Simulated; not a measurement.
# GeCN (doublet): PBE, BLYP, r2SCAN, B97M-V, PBE0, B3LYP, wB97M-V, B2PLYP over vertical spin and charge gaps, def2-QZVPP

How well do these functionals follow the top wave-function level for GeCN (doublet) over vertical spin and charge gaps?

Computed with an electronic-structure code, Gaussian basis. Level: def2-QZVPP, all electrons in the functionals, frozen cores in the correlation of double hybrids and RPA.

To be run: PBE, BLYP, r2SCAN, B97M-V, PBE0, B3LYP, wB97M-V, B2PLYP, at charge 0, doublet; charge 0, quartet; charge 1, singlet; charge 1, triplet (not every functional at every point).

8 further runs of the same task are left out: 1 that didn't finish, 7 set aside as unsound or not needed.

### Step 1. What is computed

The geometry is a PBE0/def2-TZVP stationary point (not a proven minimum). No spin-orbit coupling is included. The filled d shell of Ge may be among the frozen orbitals whatever the setting's name suggests; the logs give the count.

3 atoms, charge 0, spin multiplicity 2.

Atoms are counted from 1 here; the program's logs count them from 0.

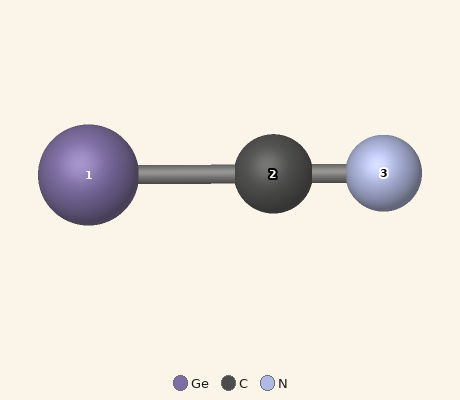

The structure; germanium purple, carbon dark grey, nitrogen light blue; atoms are numbered from 1 in the order of the file.

Geometry (Å):

```xyz
3
CGeN
Ge    0.0000    0.0000    1.6846
C     0.0000    0.0000   -0.2621
N     0.0000    0.0000   -1.4225
```

No dispersion term is added; B97M-V, wB97M-V hold VV10 nonlocal correlation. B3LYP takes the VWN-RPA correlation.

The geometry shown and the zero of energy belong to the point charge 0, doublet. The yardstick, RCCSD(T), and other wave-function levels (R restricted, U unrestricted, valence and pair active spaces) come from earlier runs.

### Step 2. PBE, charge 0, doublet

in.yaml

```yaml
crystal:
  periodic: [false, false, false]
  atoms:
    - {symbol: Ge, position_ang: [0.000000, 0.000000, 1.684600]}
    - {symbol: C, position_ang: [0.000000, 0.000000, -0.262100]}
    - {symbol: N, position_ang: [0.000000, 0.000000, -1.422500]}
basis:
  gaussian: {orbitals: "def2-QZVPP.json"}
magnetization: {spin_polarized: true, initial_magnetization: 1}
hamiltonian: {xc: {name: PBE}}
output: {orbitals: {seedname: orbitals}}
```

On the command line:

```bash
$ dft run in.yaml --threads 1 --pin off --events-out ev --progress --plain --max-ram 2393MiB
```

What it wrote:

```text
Functional definition: PBE
  name "PBE"
  cite "Perdew, Burke & Ernzerhof, Phys. Rev. Lett. 77, 3865 (1996) doi:10.1103/PhysRevLett.77.3865"
  parent pbe
  parameter kappa = 0.804
  parameter beta = 0.06672455060314922
  exchange = pbe_x(kappa = kappa, mu = beta*pi^2/3)
  correlation = pbe_c(beta = beta)
839 factors; their error is unknown
mean field evaluation 1: about -59018.9278 eV, gradient 5.4e1 eV
mean field evaluation 2: about -58766.1064 eV, gradient 1.5e2 eV
mean field evaluation 4: about -59026.8958 eV, gradient 3.9e1 eV
mean field evaluation 8: about -59034.0242 eV, gradient 1.7e-1 eV
mean field evaluation 16: about -59034.0149 eV, gradient 5.4e-4 eV
mean field -59034.01491753 eV, -2169.4600335266 hartree, gradient 1.3e-5 eV, S^2 0.753561; 1 other end points of the search recorded, 0 dependent functions left out
reference -59034.01495239 eV, -2169.4600348078 hartree; 23, 22 occupied and 180, 181 virtual orbitals, 839 factors
Total energy: -59034.01495239 eV, -2169.4600348078 hartree
```

Wall time 9.5 s (1 thread of Arm Neoverse V1, shared host); peak memory 0.37 GiB.

From the report: ⟨S²⟩ of the determinant 0.754 (pure doublet: 0.75).

### Step 3. PBE, charge 0, quartet

in.yaml: that of step 2 with these lines changed.

```diff
@@ -8,3 +8,3 @@
   gaussian: {orbitals: "def2-QZVPP.json"}
-magnetization: {spin_polarized: true, initial_magnetization: 1}
+magnetization: {spin_polarized: true, initial_magnetization: 3}
 hamiltonian: {xc: {name: PBE}}
```

The command is unchanged.

What it wrote:

```text
Functional definition: PBE
  name "PBE"
  cite "Perdew, Burke & Ernzerhof, Phys. Rev. Lett. 77, 3865 (1996) doi:10.1103/PhysRevLett.77.3865"
  parent pbe
  parameter kappa = 0.804
  parameter beta = 0.06672455060314922
  exchange = pbe_x(kappa = kappa, mu = beta*pi^2/3)
  correlation = pbe_c(beta = beta)
839 factors; their error is unknown
mean field evaluation 1: about -59001.9574 eV, gradient 7.2e1 eV
mean field evaluation 2: about -58642.8831 eV, gradient 1.9e2 eV
mean field evaluation 4: about -59029.6906 eV, gradient 1.6e1 eV
mean field evaluation 8: about -59031.3435 eV, gradient 2.9e-1 eV
mean field evaluation 16: about -59031.3345 eV, gradient 1.2e-4 eV
mean field evaluation 32: about -59029.6824 eV, gradient 3.8e-1 eV
mean field -59031.33454253 eV, -2169.3615315624 hartree, gradient 6.2e-6 eV, S^2 3.753460; 4 other end points of the search recorded, 0 dependent functions left out
reference -59031.33457854 eV, -2169.3615328858 hartree; 24, 21 occupied and 179, 182 virtual orbitals, 839 factors
Total energy: -59031.33457854 eV, -2169.3615328858 hartree
```

Run time: 17 s. Hardware: 1 thread of Arm Neoverse V1, shared host; peak memory 0.39 GiB.

From the report: ⟨S²⟩ of the determinant 3.753 (pure quartet: 3.75).

From charge 0, doublet: +61.8 kcal/mol.

### Step 4. PBE, charge 1, singlet

in.yaml: that of step 3 with these lines changed.

```diff
@@ -8,3 +8,4 @@
   gaussian: {orbitals: "def2-QZVPP.json"}
-magnetization: {spin_polarized: true, initial_magnetization: 3}
+total_charge: 1
+magnetization: {spin_polarized: true, initial_magnetization: 0}
 hamiltonian: {xc: {name: PBE}}
```

Same command.

What it wrote:

```text
Functional definition: PBE
  name "PBE"
  cite "Perdew, Burke & Ernzerhof, Phys. Rev. Lett. 77, 3865 (1996) doi:10.1103/PhysRevLett.77.3865"
  parent pbe
  parameter kappa = 0.804
  parameter beta = 0.06672455060314922
  exchange = pbe_x(kappa = kappa, mu = beta*pi^2/3)
  correlation = pbe_c(beta = beta)
839 factors; their error is unknown
mean field evaluation 1: about -59008.1048 eV, gradient 6.2e1 eV
mean field evaluation 2: about -58763.0415 eV, gradient 1.4e2 eV
mean field evaluation 4: about -59024.7533 eV, gradient 1.8e1 eV
mean field evaluation 8: about -59025.7856 eV, gradient 2.8e-1 eV
mean field evaluation 16: about -59025.7763 eV, gradient 4.0e-5 eV
mean field -59025.77632166 eV, -2169.1572707129 hartree, gradient 3.9e-5 eV, S^2 0.000000; 0 other end points of the search recorded, 0 dependent functions left out
reference -59025.77635811 eV, -2169.1572720525 hartree; 22, 22 occupied and 181, 181 virtual orbitals, 839 factors
Total energy: -59025.77635811 eV, -2169.1572720525 hartree
```

Wall time 6 s (1 thread of Arm Neoverse V1, shared host).

From the report: ⟨S²⟩ of the determinant 0.000 (pure singlet: 0.00).

From charge 0, doublet: +190.0 kcal/mol.

### Step 5. BLYP, charge 0, doublet

in.yaml: that of step 4 with these lines changed.

```diff
@@ -8,5 +8,3 @@
   gaussian: {orbitals: "def2-QZVPP.json"}
-total_charge: 1
-magnetization: {spin_polarized: true, initial_magnetization: 0}
-hamiltonian: {xc: {name: PBE}}
-output: {orbitals: {seedname: orbitals}}
+magnetization: {spin_polarized: true, initial_magnetization: 1}
+hamiltonian: {xc: {name: BLYP}}
```

Same command.

What it wrote:

```text
Functional definition: BLYP
  name "BLYP"
  cite "Becke, Phys. Rev. A 38, 3098 (1988) doi:10.1103/PhysRevA.38.3098"
  cite "Lee, Yang & Parr, Phys. Rev. B 37, 785 (1988) doi:10.1103/PhysRevB.37.785"
  parameter beta = 0.0042
  parameter a = 0.04918
  parameter b = 0.132
  parameter c = 0.2533
  parameter d = 0.349
  exchange = b88_x(beta = beta)
  correlation = lyp_c(a = a, b = b, c = c, d = d)
839 factors; their error is unknown
mean field evaluation 1: about -59030.6127 eV, gradient 5.6e1 eV
mean field evaluation 2: about -58764.4239 eV, gradient 1.6e2 eV
mean field evaluation 4: about -59040.1534 eV, gradient 3.7e1 eV
mean field evaluation 8: about -59046.9733 eV, gradient 2.3e-1 eV
mean field evaluation 16: about -59046.9645 eV, gradient 2.9e-4 eV
mean field -59046.96451623 eV, -2169.9359225015 hartree, gradient 6.5e-5 eV, S^2 0.752691; 1 other end points of the search recorded, 0 dependent functions left out
reference -59046.96478389 eV, -2169.9359323378 hartree; 23, 22 occupied and 180, 181 virtual orbitals, 839 factors
Total energy: -59046.96478389 eV, -2169.9359323378 hartree
```

Wall time 9.5 s (1 thread of Arm Neoverse V1, shared host); peak memory 0.36 GiB.

From the report: ⟨S²⟩ of the determinant 0.753 (pure doublet: 0.75).

### Step 6. BLYP, charge 0, quartet

in.yaml: that of step 5 with these lines changed.

```diff
@@ -8,3 +8,3 @@
   gaussian: {orbitals: "def2-QZVPP.json"}
-magnetization: {spin_polarized: true, initial_magnetization: 1}
+magnetization: {spin_polarized: true, initial_magnetization: 3}
 hamiltonian: {xc: {name: BLYP}}
```

The command is unchanged.

What it wrote:

```text
Functional definition: BLYP
  name "BLYP"
  cite "Becke, Phys. Rev. A 38, 3098 (1988) doi:10.1103/PhysRevA.38.3098"
  cite "Lee, Yang & Parr, Phys. Rev. B 37, 785 (1988) doi:10.1103/PhysRevB.37.785"
  parameter beta = 0.0042
  parameter a = 0.04918
  parameter b = 0.132
  parameter c = 0.2533
  parameter d = 0.349
  exchange = b88_x(beta = beta)
  correlation = lyp_c(a = a, b = b, c = c, d = d)
839 factors; their error is unknown
mean field evaluation 1: about -59012.4353 eV, gradient 7.6e1 eV
mean field evaluation 2: about -58562.2952 eV, gradient 2.2e2 eV
mean field evaluation 4: about -59036.2062 eV, gradient 4.2e1 eV
mean field evaluation 8: about -59044.0295 eV, gradient 1.2e0 eV
mean field evaluation 16: about -59044.0284 eV, gradient 1.5e-3 eV
mean field evaluation 32: about -59042.3197 eV, gradient 4.3e0 eV
mean field -59044.02839864 eV, -2169.8280221701 hartree, gradient 1.9e-5 eV, S^2 3.753522; 4 other end points of the search recorded, 0 dependent functions left out
reference -59044.02866992 eV, -2169.8280321393 hartree; 24, 21 occupied and 179, 182 virtual orbitals, 839 factors
Total energy: -59044.02866992 eV, -2169.8280321393 hartree
```

Run time: 17 s. Hardware: 1 thread of Arm Neoverse V1, shared host; peak memory 0.38 GiB.

From the report: ⟨S²⟩ of the determinant 3.754 (pure quartet: 3.75).

From charge 0, doublet: +67.7 kcal/mol.

### Step 7. BLYP, charge 1, singlet

in.yaml: that of step 6 with these lines changed.

```diff
@@ -8,3 +8,4 @@
   gaussian: {orbitals: "def2-QZVPP.json"}
-magnetization: {spin_polarized: true, initial_magnetization: 3}
+total_charge: 1
+magnetization: {spin_polarized: true, initial_magnetization: 0}
 hamiltonian: {xc: {name: BLYP}}
```

The command is unchanged.

What it wrote:

```text
Functional definition: BLYP
  name "BLYP"
  cite "Becke, Phys. Rev. A 38, 3098 (1988) doi:10.1103/PhysRevA.38.3098"
  cite "Lee, Yang & Parr, Phys. Rev. B 37, 785 (1988) doi:10.1103/PhysRevB.37.785"
  parameter beta = 0.0042
  parameter a = 0.04918
  parameter b = 0.132
  parameter c = 0.2533
  parameter d = 0.349
  exchange = b88_x(beta = beta)
  correlation = lyp_c(a = a, b = b, c = c, d = d)
839 factors; their error is unknown
mean field evaluation 1: about -59020.1889 eV, gradient 6.4e1 eV
mean field evaluation 2: about -58771.0239 eV, gradient 1.5e2 eV
mean field evaluation 4: about -59037.9901 eV, gradient 1.7e1 eV
mean field evaluation 8: about -59038.9010 eV, gradient 3.1e-1 eV
mean field evaluation 16: about -59038.8922 eV, gradient 7.3e-6 eV
mean field -59038.89217812 eV, -2169.6392695475 hartree, gradient 2.2e-6 eV, S^2 0.000000; 0 other end points of the search recorded, 0 dependent functions left out
reference -59038.89245676 eV, -2169.6392797873 hartree; 22, 22 occupied and 181, 181 virtual orbitals, 839 factors
Total energy: -59038.89245676 eV, -2169.6392797873 hartree
```

It took 7.5 s on 1 thread of Arm Neoverse V1, shared host.

From the report: ⟨S²⟩ of the determinant 0.000 (pure singlet: 0.00).

From charge 0, doublet: +186.2 kcal/mol.

### Step 8. r2SCAN, charge 0, doublet

in.yaml: that of step 7 with these lines changed.

```diff
@@ -8,4 +8,3 @@
   gaussian: {orbitals: "def2-QZVPP.json"}
-total_charge: 1
-magnetization: {spin_polarized: true, initial_magnetization: 0}
-hamiltonian: {xc: {name: BLYP}}
+magnetization: {spin_polarized: true, initial_magnetization: 1}
+hamiltonian: {xc: {name: r2SCAN}}
```

Launched as before.

What it wrote, cut to the lines that bear on the results:

```text
Functional definition: r2SCAN
  name "r2SCAN"
  cite "Furness, Kaplan, Ning, Perdew & Sun, J. Phys. Chem. Lett. 11, 8208 (2020) doi:10.1021/acs.jpclett.0c02405"
  cite "Furness, Kaplan, Ning, Perdew & Sun, J. Phys. Chem. Lett. 11, 9248 (2020) doi:10.1021/acs.jpclett.0c03077"
  parent r2scan
[...]
839 factors; their error is unknown
[...]
mean field -59043.59850680 eV, -2169.8122239363 hartree, gradient 1.4e-5 eV, S^2 0.759160; 1 other end points of the search recorded, 0 dependent functions left out
reference -59043.59852064 eV, -2169.8122244449 hartree; 23, 22 occupied and 180, 181 virtual orbitals, 839 factors
Total energy: -59043.59852064 eV, -2169.8122244449 hartree
```

Run time: 23 s. Hardware: 1 thread of Arm Neoverse V1, shared host; peak memory 0.41 GiB.

From the report: ⟨S²⟩ of the determinant 0.759 (pure doublet: 0.75).

### Step 9. r2SCAN, charge 0, quartet

in.yaml: that of step 8 with these lines changed.

```diff
@@ -8,3 +8,3 @@
   gaussian: {orbitals: "def2-QZVPP.json"}
-magnetization: {spin_polarized: true, initial_magnetization: 1}
+magnetization: {spin_polarized: true, initial_magnetization: 3}
 hamiltonian: {xc: {name: r2SCAN}}
```

The command is unchanged.

What it wrote:

```text
Functional definition: r2SCAN
  name "r2SCAN"
  cite "Furness, Kaplan, Ning, Perdew & Sun, J. Phys. Chem. Lett. 11, 8208 (2020) doi:10.1021/acs.jpclett.0c02405"
  cite "Furness, Kaplan, Ning, Perdew & Sun, J. Phys. Chem. Lett. 11, 9248 (2020) doi:10.1021/acs.jpclett.0c03077"
  parent r2scan
  parameter k0 = 0.174
  parameter k1 = 0.065
  parameter a1 = 4.9479
  exchange = r2scan_x(k0 = k0, k1 = k1, a1 = a1)
  correlation = r2scan_c
839 factors; their error is unknown
mean field evaluation 1: about -59016.7480 eV, gradient 6.5e1 eV
mean field evaluation 2: about -58721.0984 eV, gradient 1.7e2 eV
mean field evaluation 4: about -59032.5623 eV, gradient 4.1e1 eV
mean field evaluation 8: about -59041.0619 eV, gradient 4.6e-1 eV
mean field evaluation 16: about -59041.0610 eV, gradient 4.3e-3 eV
mean field -59041.06095284 eV, -2169.7189705486 hartree, gradient 2.2e-5 eV, S^2 3.757640; 0 other end points of the search recorded, 0 dependent functions left out
reference -59041.06096700 eV, -2169.7189710686 hartree; 24, 21 occupied and 179, 182 virtual orbitals, 839 factors
Total energy: -59041.06096700 eV, -2169.7189710686 hartree
```

Wall time 14 s (1 thread of Arm Neoverse V1, shared host); peak memory 0.28 GiB.

From the report: ⟨S²⟩ of the determinant 3.758 (pure quartet: 3.75).

From charge 0, doublet: +58.5 kcal/mol.

### Step 10. r2SCAN, charge 1, singlet

in.yaml: that of step 9 with these lines changed.

```diff
@@ -8,3 +8,4 @@
   gaussian: {orbitals: "def2-QZVPP.json"}
-magnetization: {spin_polarized: true, initial_magnetization: 3}
+total_charge: 1
+magnetization: {spin_polarized: true, initial_magnetization: 0}
 hamiltonian: {xc: {name: r2SCAN}}
```

Launched as before.

What it wrote:

```text
Functional definition: r2SCAN
  name "r2SCAN"
  cite "Furness, Kaplan, Ning, Perdew & Sun, J. Phys. Chem. Lett. 11, 8208 (2020) doi:10.1021/acs.jpclett.0c02405"
  cite "Furness, Kaplan, Ning, Perdew & Sun, J. Phys. Chem. Lett. 11, 9248 (2020) doi:10.1021/acs.jpclett.0c03077"
  parent r2scan
  parameter k0 = 0.174
  parameter k1 = 0.065
  parameter a1 = 4.9479
  exchange = r2scan_x(k0 = k0, k1 = k1, a1 = a1)
  correlation = r2scan_c
839 factors; their error is unknown
mean field evaluation 1: about -59019.6869 eV, gradient 5.7e1 eV
mean field evaluation 2: about -58837.3214 eV, gradient 1.4e2 eV
mean field evaluation 4: about -59032.9659 eV, gradient 2.4e1 eV
mean field evaluation 8: about -59035.1362 eV, gradient 1.4e-1 eV
mean field evaluation 16: about -59035.1341 eV, gradient 3.1e-4 eV
mean field -59035.13409488 eV, -2169.5011625359 hartree, gradient 2.3e-5 eV, S^2 0.000000; 0 other end points of the search recorded, 0 dependent functions left out
reference -59035.13410874 eV, -2169.5011630451 hartree; 22, 22 occupied and 181, 181 virtual orbitals, 839 factors
Total energy: -59035.13410874 eV, -2169.5011630451 hartree
```

It took 15 s on 1 thread of Arm Neoverse V1, shared host; peak memory 0.28 GiB.

From the report: ⟨S²⟩ of the determinant 0.000 (pure singlet: 0.00).

From charge 0, doublet: +195.2 kcal/mol.

### Step 11. B97M-V, charge 0, doublet

in.yaml: that of step 10 with these lines changed.

```diff
@@ -8,4 +8,3 @@
   gaussian: {orbitals: "def2-QZVPP.json"}
-total_charge: 1
-magnetization: {spin_polarized: true, initial_magnetization: 0}
-hamiltonian: {xc: {name: r2SCAN}}
+magnetization: {spin_polarized: true, initial_magnetization: 1}
+hamiltonian: {xc: {name: B97M-V}}
```

Launched as before.

What it wrote, cut to the lines that bear on the results:

```text
Functional definition: B97M-V
  name "B97M-V"
  cite "Mardirossian & Head-Gordon, J. Chem. Phys. 142, 074111 (2015) doi:10.1063/1.4907719"
  cite "Becke, J. Chem. Phys. 107, 8554 (1997) doi:10.1063/1.475007"
  cite "Vydrov & Van Voorhis, J. Chem. Phys. 133, 244103 (2010) doi:10.1063/1.3521275"
  # Of w^i u^j: cxij and so on, Table III.
[...]
  gx(w, u) = cx00 + cx01*u + cx02*u^2 + (cx10 + cx11*u)*w
  gss(w, u) = css00 + css02*u^2 + css10*w + (css32*w^3 + css42*w^4)*u^2
  gos(w, u) = cos00 + cos01*u + cos03*u^3 + cos10*w + cos32*w^3*u^2
[...]
      + integral(e_c_pw_mod_opposite_spin*gos(b97_w_opposite, b97_u_opposite)) + vv10(b, c)
839 factors; their error is unknown
[...]
mean field -59034.37592561 eV, -2169.4733003288 hartree, gradient 3.5e-5 eV, S^2 0.755516; 1 other end points of the search recorded, 0 dependent functions left out
reference -59034.37597524 eV, -2169.4733021527 hartree; 23, 22 occupied and 180, 181 virtual orbitals, 839 factors
Total energy: -59034.37597524 eV, -2169.4733021527 hartree
```

It took 36 s on 1 thread of Arm Neoverse V1, shared host; peak memory 0.46 GiB.

From the report: ⟨S²⟩ of the determinant 0.756 (pure doublet: 0.75).

### Step 12. B97M-V, charge 0, quartet

in.yaml: that of step 11 with these lines changed.

```diff
@@ -8,3 +8,3 @@
   gaussian: {orbitals: "def2-QZVPP.json"}
-magnetization: {spin_polarized: true, initial_magnetization: 1}
+magnetization: {spin_polarized: true, initial_magnetization: 3}
 hamiltonian: {xc: {name: B97M-V}}
```

The command is unchanged.

What it wrote, cut to the lines that bear on the results:

```text
Functional definition: B97M-V
  name "B97M-V"
  cite "Mardirossian & Head-Gordon, J. Chem. Phys. 142, 074111 (2015) doi:10.1063/1.4907719"
  cite "Becke, J. Chem. Phys. 107, 8554 (1997) doi:10.1063/1.475007"
  cite "Vydrov & Van Voorhis, J. Chem. Phys. 133, 244103 (2010) doi:10.1063/1.3521275"
  # Of w^i u^j: cxij and so on, Table III.
[...]
  gx(w, u) = cx00 + cx01*u + cx02*u^2 + (cx10 + cx11*u)*w
  gss(w, u) = css00 + css02*u^2 + css10*w + (css32*w^3 + css42*w^4)*u^2
  gos(w, u) = cos00 + cos01*u + cos03*u^3 + cos10*w + cos32*w^3*u^2
[...]
      + integral(e_c_pw_mod_opposite_spin*gos(b97_w_opposite, b97_u_opposite)) + vv10(b, c)
839 factors; their error is unknown
[...]
mean field -59031.49754976 eV, -2169.3675219676 hartree, gradient 2.3e-5 eV, S^2 3.755176; 5 other end points of the search recorded, 0 dependent functions left out
reference -59031.49760125 eV, -2169.3675238596 hartree; 24, 21 occupied and 179, 182 virtual orbitals, 839 factors
Total energy: -59031.49760125 eV, -2169.3675238596 hartree
```

Run time: 50 s. Hardware: 1 thread of Arm Neoverse V1, shared host; peak memory 0.49 GiB.

From the report: ⟨S²⟩ of the determinant 3.755 (pure quartet: 3.75).

From charge 0, doublet: +66.4 kcal/mol.

### Step 13. B97M-V, charge 1, singlet

in.yaml: that of step 12 with these lines changed.

```diff
@@ -8,3 +8,4 @@
   gaussian: {orbitals: "def2-QZVPP.json"}
-magnetization: {spin_polarized: true, initial_magnetization: 3}
+total_charge: 1
+magnetization: {spin_polarized: true, initial_magnetization: 0}
 hamiltonian: {xc: {name: B97M-V}}
```

Same command.

What it wrote, cut to the lines that bear on the results:

```text
Functional definition: B97M-V
  name "B97M-V"
  cite "Mardirossian & Head-Gordon, J. Chem. Phys. 142, 074111 (2015) doi:10.1063/1.4907719"
  cite "Becke, J. Chem. Phys. 107, 8554 (1997) doi:10.1063/1.475007"
  cite "Vydrov & Van Voorhis, J. Chem. Phys. 133, 244103 (2010) doi:10.1063/1.3521275"
  # Of w^i u^j: cxij and so on, Table III.
[...]
  gx(w, u) = cx00 + cx01*u + cx02*u^2 + (cx10 + cx11*u)*w
  gss(w, u) = css00 + css02*u^2 + css10*w + (css32*w^3 + css42*w^4)*u^2
  gos(w, u) = cos00 + cos01*u + cos03*u^3 + cos10*w + cos32*w^3*u^2
[...]
      + integral(e_c_pw_mod_opposite_spin*gos(b97_w_opposite, b97_u_opposite)) + vv10(b, c)
839 factors; their error is unknown
[...]
mean field -59026.17342356 eV, -2169.1718639383 hartree, gradient 5.7e-5 eV, S^2 0.000000; 0 other end points of the search recorded, 0 dependent functions left out
reference -59026.17347664 eV, -2169.1718658892 hartree; 22, 22 occupied and 181, 181 virtual orbitals, 839 factors
Total energy: -59026.17347664 eV, -2169.1718658892 hartree
```

It took 22 s on 1 thread of Arm Neoverse V1, shared host; peak memory 0.33 GiB.

From the report: ⟨S²⟩ of the determinant 0.000 (pure singlet: 0.00).

From charge 0, doublet: +189.2 kcal/mol.

### Step 14. PBE0, charge 0, doublet

in.yaml: that of step 13 with these lines changed.

```diff
@@ -8,4 +8,4 @@
   gaussian: {orbitals: "def2-QZVPP.json"}
-total_charge: 1
-magnetization: {spin_polarized: true, initial_magnetization: 0}
-hamiltonian: {xc: {name: B97M-V}}
+magnetization: {spin_polarized: true, initial_magnetization: 1}
+hamiltonian: {xc: {name: PBE0}}
+output: {orbitals: {seedname: orbitals}}
```

Launched as before.

What it wrote:

```text
Functional definition: PBE0
  name "PBE0"
  cite "Adamo & Barone, J. Chem. Phys. 110, 6158 (1999) doi:10.1063/1.478522"
  cite "Perdew, Burke & Ernzerhof, Phys. Rev. Lett. 77, 3865 (1996) doi:10.1103/PhysRevLett.77.3865"
  parent pbe
  parameter a = 0.25
  parameter kappa = 0.804
  parameter beta = 0.06672455060314922
  exchange = (1 - a)*pbe_x(kappa = kappa, mu = beta*pi^2/3) + a*exact_x
  correlation = pbe_c(beta = beta)
886 factors; their error is unknown
mean field evaluation 1: about -59024.4491 eV, gradient 4.4e1 eV
mean field evaluation 2: about -58897.0747 eV, gradient 1.2e2 eV
mean field evaluation 4: about -59033.1446 eV, gradient 2.2e1 eV
mean field evaluation 8: about -59035.0229 eV, gradient 1.1e-1 eV
mean field evaluation 16: about -59035.1691 eV, gradient 2.0e-3 eV
mean field -59035.16911527 eV, -2169.5024495114 hartree, gradient 4.4e-5 eV, S^2 0.757064; 0 other end points of the search recorded, 0 dependent functions left out
reference -59035.16914182 eV, -2169.5024504871 hartree; 23, 22 occupied and 180, 181 virtual orbitals, 886 factors
Total energy: -59035.16914182 eV, -2169.5024504871 hartree
```

Wall time 12 s (1 thread of Arm Neoverse V1, shared host); peak memory 0.44 GiB.

From the report: ⟨S²⟩ of the determinant 0.757 (pure doublet: 0.75).

(Part 1 of 2 ends here.)
